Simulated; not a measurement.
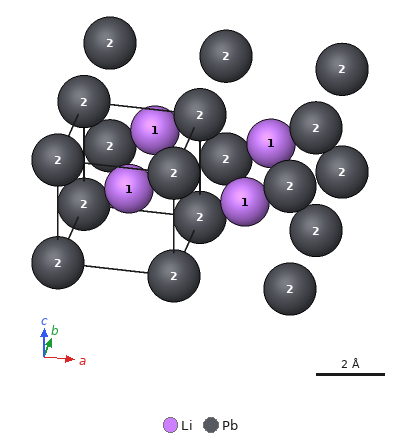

**Figure 1.** The input geometry (spheres-only view of the cell of the calculation, repeated 2 × 2 × 1, seen at an oblique angle; atoms are numbered from 1 in the order of the input). An atom can appear more than once, as a periodic image.

Single-point calculation, with input and output: LiPb

System: LiPb (2 atoms in the cell).
Method: DFT, r2SCAN, plane waves, PAW, no spin polarisation.

The structure derives from an entry of the Crystallography Open Database. Figures and captions count atoms from 1; the log counts them from 0 in places.

Input:
```yaml
crystal:
  lattice:
    - [3.5220001976, 0.0, 0.0]
    - [0.0, 3.5220001976, 0.0]
    - [0.0, 0.0, 3.5220001976]
  atoms:
    - { symbol: Li, position: [0.5, 0.5, 0.5] }
    - { symbol: Pb, position: [0.0, 0.0, 0.0] }
  symmetry: { detect: false }
basis:
  ecutwfc: 500
  ecutrho_ratio: 4
kpoints:
  mp_grid: { grid: [10, 10, 10] }
hamiltonian:
  xc: r2scan
scf:
  occupations: { method: gaussian, width: 0.05 }
output:
  forces: true
  stress: true
```

Run on 4 threads of Arm Neoverse V1, 112 GiB of memory available, shared host.

Run as:
```bash
dft run input.yaml --threads 4 --pin off --max-ram 9216MiB --backend cpu --events-out ev --progress --plain --runs-dir out
```

What the program printed:
```
Engine: dft, aarch64-unknown-linux-gnu
Pseudopotentials: kind: paw
Pseudopotential: Li, paw, valence charge 3, recommended cutoff 500 eV (meta_gga), Li.paw
Pseudopotential: Pb, paw, valence charge 14, recommended cutoff 500 eV (meta_gga), Pb.paw
Functional definition: r2SCAN
  parameter k0 = 0.174
  parameter k1 = 0.065
  parameter a1 = 4.9479
  exchange = r2scan_x(k0 = k0, k1 = k1, a1 = a1)
  correlation = r2scan_c
Crystal: 2 atoms, lattice volume = 43.689 Å³
Basis set: ecut = 500 eV, 1141 PW (Γ), exchange–correlation on 108×108×108 points (64 copies of the dense FFT grid, shifted against one another)
Bands: 13, of which v1, the nominal top of the filled ones, is band 9 counted from 1 (8 counted from 0)
Symmetry: 1 space group operations
k-points: 504 of 1000 (time reversal used)
Non-local potential: Li, projectors of the file, l = 0: 3, l = 1: 2, l = 2: 1
Non-local potential: Pb, projectors of the file, l = 0: 2, l = 1: 2, l = 2: 2, l = 3: 2
PAW form: soft (Blöchl's): semilocal exchange-correlation on the pseudo side does not see the compensation charge
PAW frozen core: Pb, regenerated for the run's functional (the file was generated under x = pbe(κ = 0.804, μ = 0.2195149727645171), c = pbe(β = 0.06672455060314922))
PAW one-centre angular grid: Li, 302 points (default); XC on 327 of its mesh's 2665 points in the sphere
PAW one-centre angular grid: Pb, 590 points (default); XC on 160 Gauss nodes
Initial density: superposition of atomic densities (neutral atoms: chi_scale 0, normalization atom), corrected by the library's trained network
Initial wavefunctions: pseudopotential atomic-orbital guess
Functional: x = r2scan, c = r2scan; τ floored in thin density (d = 2e-4 eV/Å³)
SCF iter   1: F=—  HF=-12126.614555 eV  |F-HF|=—  |Δ(HF+E_count)|=         —  Δρ=6.27e-3  dr2=1.30e-2  dr2_τ=3.24e-3  ethr=1.77e-3  ⟨swp⟩=6.0  Hψ=39216  notcnv=0
preconditioner: auto → none  [metal: Δε(μ)=0.039 eV  Ē_g=18.940 eV  σ=0.050 eV  W_gap=0.42  n_scr=6 (ndim 8)  ℏωp=21.8 eV  f_vac=0.000  D(μ)=0.52/eV (n_scr^D=0)  sad-step TF]
SCF iter   2: F=—  HF=-12126.633871 eV  |F-HF|=—  |Δ(HF+E_count)|=   1.93e-2  Δρ=3.26e-3  dr2=4.88e-3  dr2_τ=7.72e-5  ethr=7.63e-5  ⟨swp⟩=2.0  Hψ=16898  notcnv=0  defer=241
SCF iter   3: F=—  HF=-12126.634251 eV  |F-HF|=—  |Δ(HF+E_count)|=   3.80e-4  Δρ=3.92e-4  dr2=6.56e-5  dr2_τ=1.03e-5  ethr=2.87e-5  ⟨swp⟩=2.1  Hψ=11936  notcnv=0  defer=241
SCF iter   4: F=—  HF=-12126.634307 eV  |F-HF|=—  |Δ(HF+E_count)|=   5.60e-5  Δρ=1.16e-4  dr2=8.36e-6  dr2_τ=1.94e-7  ethr=3.86e-7  ⟨swp⟩=3.0  Hψ=10602  notcnv=0  defer=241
SCF iter   5: F=—  HF=-12126.634318 eV  |F-HF|=—  |Δ(HF+E_count)|=   1.15e-5  Δρ=2.15e-5  dr2=2.86e-7  dr2_τ=8.02e-9  ethr=4.92e-8  ⟨swp⟩=2.4  Hψ=8882  notcnv=0  defer=241
SCF iter   6: F=-12126.634319 eV  HF=-12126.634319 eV  |F-HF|=1.86e-8  |Δ(HF+E_count)|=   9.26e-7  Δρ=7.90e-6  dr2=2.62e-8  dr2_τ=3.75e-10  ethr=5.88e-10  ⟨swp⟩=5.0  Hψ=22166  notcnv=0
SCF 1 converged in 6 iterations: F = -12126.634319 eV  dr2 = 2.62e-8
  greatest PAW one-centre occupation: 0.999 electrons in one spin orbital (limit 2), on the Li atom at site 0 (counted from 0), in its partial waves of l = 0
```

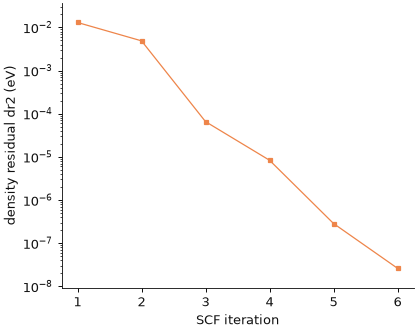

**Figure 2.** Convergence of the self-consistent field: density residual dr2 against the SCF iteration. The residual falls at every step.

```
SCF converged after 6 iterations
Free energy (F): -12126.634319 eV
Harris-Foulkes:  -12126.634319 eV  (|F-HF|=1.86e-8)
Internal energy: -12126.633657 eV  (E = F + TS)
E sigma→0 (E₀):  -12126.633988 eV
Entropy (-TS):   -0.000662 eV (-0.331 meV/atom)
Fermi energy:    8.376688 eV
--- Per-component energies (eV) ---
  E_band       = -151.921062
  E_kinetic    = 311.901431
  E_local      = -1238.283971  (includes V_loc(G=0)·N_el)
  E_nonlocal   = 316.972666
  E_hartree    = 484.345609
  E_xc         = -218.088326
  E_vxc        = -160.026704  (∫ρ·V_xc dr)
  E_paw        = -10457.715470  (= ΣΔE_a)
  E_vpaw       = -363.117015  (= ΣTr[D̂ρ^β])
  E_aug_tail   = -0.000080  (compensation charges beyond the density's cutoff)
  E_vtau       = 11.947155  (kinetic-family band-sum trace: ∫τ·v_τ [+ j·A + Jᵃ·Aᵃ] dr)
  E_ewald      = -1326.731019
  E_core_change = 0.965502  (= ΣΔE_core)
  E_smearing   = -0.000662  (= −TS)
  E_closure    = 0.000000  (closes the sum)
  Σ components = -12126.634319   (vs F -12126.634319, Δ=0.00e0)
--- Forces (eV/Å), atoms counted from 1 ---
  atom   1  Li     0.00000011     0.00000013    -0.00000100
  atom   2  Pb     0.00000046     0.00000057    -0.00000445
  max |Σ_I F_I| component: 5.45e-6 eV/Å
--- Stress (GPa, compression-positive) ---
        0.494960       0.000000       0.000001
        0.000000       0.494952       0.000000
        0.000001       0.000000       0.494928
  P = ⅓ Tr σ = 0.4949 GPa (4.949 kbar)
```

Key numbers:

| quantity | value |
| --- | --- |
| outcome | converged |
| space group (tolerance 0.01 Å) | Pm-3m (221) |
| electrons treated | 17 |
| free energy | −12126.6343 eV |
| Fermi energy | 8.377 eV |
| pressure | 0.49 GPa |
| largest force (length of the vector) | under 0.001 eV/Å |
| wall time | 17 s (CPU time 68 s) |
| peak memory | 0.77 GiB |

Settings chosen away from the usual ones: crystal.symmetry = {"detect": false}. Spin–orbit coupling is left out, which matters for Pb.
